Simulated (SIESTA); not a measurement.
**HoCd: 7 runs along one coordinate**

System: HoCd (2 atoms in the cell).
Method: Kohn-Sham DFT of a periodic cell, PBE, PseudoDojo 0.4 standard with PseudoDojo 3+ lanthanides (4f in the core), converted to PSML, spin-polarised (SIESTA 5.4.2).

The 7 runs differ only in the geometry, by an even scaling of the cell at fixed fractional positions. The structure derives from a Materials Project entry.

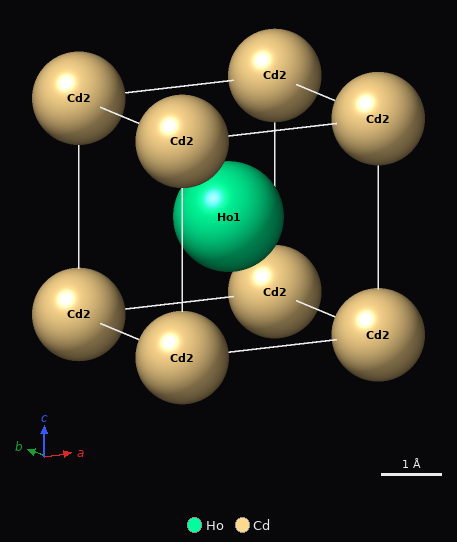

Figure 1. The structure of run 4 (spheres-only view of the cell of the calculation, seen at an oblique angle; atoms are numbered from 1 in the order of the input). An atom can appear more than once, as a periodic image.

### The input of run 4
```
SystemName                      HoCd
SystemLabel                     HoCd
NumberOfSpecies                 2
NumberOfAtoms                   2
%block ChemicalSpeciesLabel
  1  67 Ho
  2  48 Cd
%endblock ChemicalSpeciesLabel
%include structure.fdf

%block kgrid.MonkhorstPack
    7   0   0  0.0
    0   7   0  0.0
    0   0   7  0.0
%endblock kgrid.MonkhorstPack
XC.Functional                   GGA
XC.Authors                      PBE
PAO.BasisSize                   DZP
PAO.EnergyShift                 0.003 Ry
Mesh.Cutoff                     800 Ry
Spin                            polarized
%block DM.InitSpin
    1   4.000
    2   0.000
%endblock DM.InitSpin
OccupationFunction              FD
ElectronicTemperature           0.05 eV
MaxSCFIterations                200
SCF.MustConverge                false
SCF.Mixer.Method                Pulay
SCF.Mixer.Weight                0.1
SCF.Mixer.History               10
SCF.DM.Tolerance                5.0e-05
SCF.H.Tolerance                 1.0e-03 eV
WriteForces                     true
Charge.Mulliken                 end
Charge.Hirshfeld                end
Charge.Voronoi                  end
SaveRho                         true
SaveElectrostaticPotential      true
%block SyntheticAtoms
  1
  6 6 5 5
  2.0 0.0 1.0 0.0
%endblock SyntheticAtoms
%block PAO.Basis
  Ho 5
  n=5 0 2
    3.540 0.000
  n=6 0 2
    8.634 0.000
  n=5 1 2
    4.274 0.000
  n=6 1 1
    8.634
  n=5 2 2
    8.686 0.000
  Cd 5
  n=4 0 2
    2.625 0.000
  n=5 0 2
    7.565 0.000
  n=4 1 2
    2.973 0.000
  n=5 1 1
    7.565
  n=4 2 2
    4.575 0.000
%endblock PAO.Basis
```

### File structure.fdf of run 4
```
LatticeConstant                 1.0 Ang
%block LatticeVectors
     3.7049245500     0.0000000000     0.0000000000
     0.0000000000     3.7049245500     0.0000000000
     0.0000000000     0.0000000000     3.7049245500
%endblock LatticeVectors
AtomicCoordinatesFormat         Fractional
%block AtomicCoordinatesAndAtomicSpecies
     0.5000000000     0.5000000000     0.5000000000  1  Ho
     0.0000000000     0.0000000000     0.0000000000  2  Cd
%endblock AtomicCoordinatesAndAtomicSpecies
```

Command:
```bash
siesta HoCd.fdf > HoCd.out 2>&1
```

Lattice vectors (Å) and fractional positions of run 4:
```
   3.704925    0.000000    0.000000
   0.000000    3.704925    0.000000
   0.000000    0.000000    3.704925
Ho  0.500000  0.500000  0.500000
Cd  0.000000  0.000000  0.000000
```

Run 5 has the same physical settings and fractional positions; its lattice vectors (Å) are:
```
   3.729461    0.000000    0.000000
   0.000000    3.729461    0.000000
   0.000000    0.000000    3.729461
```

### Results, with one run withheld

| run | volume per atom (Å³) | free energy per atom, from the lowest run given (meV) | pressure (GPa) |
| --- | --- | --- | --- |
| 1 | 23.902 | 28.13 | 5.33 |
| 2 | 24.411 | 13.86 | 3.68 |
| 3 | 24.919 | 4.63 | 2.16 |
| 4 | 25.428 | 0.00 | 0.78 |
| 5 | 25.936 | ? | ? |
| 6 | 26.445 | 3.26 | −1.69 |
| 7 | 26.953 | 10.45 | −2.77 |

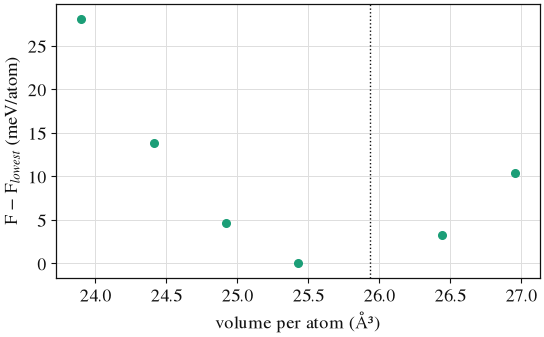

Figure 2. Free energy per atom of the runs given; the dotted line marks run 5.

What should run 5 give?

A cubic polynomial in V^(−2/3) (the Birch–Murnaghan form), fitted to the 6 runs given, misses them by at most 0.01 meV per atom. With x = V^(−2/3) − 0.11602 Å⁻², it reads F = 0.72285 + 2228.1 x + 8.758e+05 x² − 3.4062e+06 x³ (meV per atom). At run 5 it gives −0.34 meV per atom, and the run itself gives −0.32. The slope of the fit gives a pressure −dF/dV of −0.53 GPa there, and the run prints −0.54 GPa. The fit has its minimum at 25.723 Å³ per atom, where V d²F/dV² gives 64.8 GPa: the bulk modulus at this level, since symmetry fixes the shape and the positions.

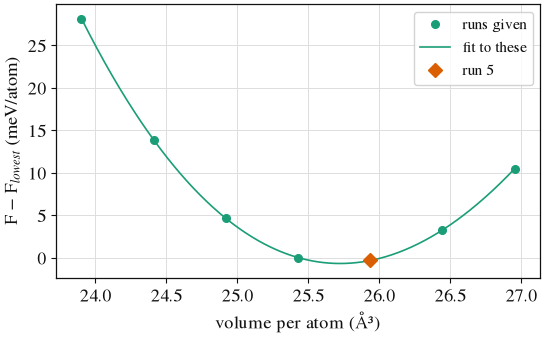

Figure 3. The fit and the withheld run.

### Some lines of the output (run 5)
```
[...]
outcell: Cell volume (Ang**3)        :     51.8726
stepf: Fermi-Dirac step function
siesta: Etot    =     -5971.302738
siesta: FreeEng =     -5971.319496
        iscf     Eharris(eV)        E_KS(eV)     FreeEng(eV)     dDmax    Ef(eV) dHmax(eV)
siesta: E_KS(eV) =            -5972.4355
siesta: E_KS - E_eggbox =     -5972.4355
siesta: Etot    =     -5972.435520
siesta: FreeEng =     -5972.452494
siesta:         Fermi =      -3.410437
siesta: Cell volume =         51.872631 Ang**3
    Orbital volume contribution        =           2.857710 eV
```

Notes on the run: initDM: WARNING: atom 2 has a closed-shell and cannot be polarized. Points of doubt noted for this run: mulliken charges of long orbitals; trivalent lanthanide file without f moment. With a small basis of atomic orbitals these values can differ much from converged plane-wave results.

Cost: 7 timed runs behind this (PBE single point; inputs of 2 atoms) took 1.8 to 2.6 min of wall time each (median 2.2 min), on one thread of Arm Neoverse V2. The hosts were shared with other jobs, which can slow a run.
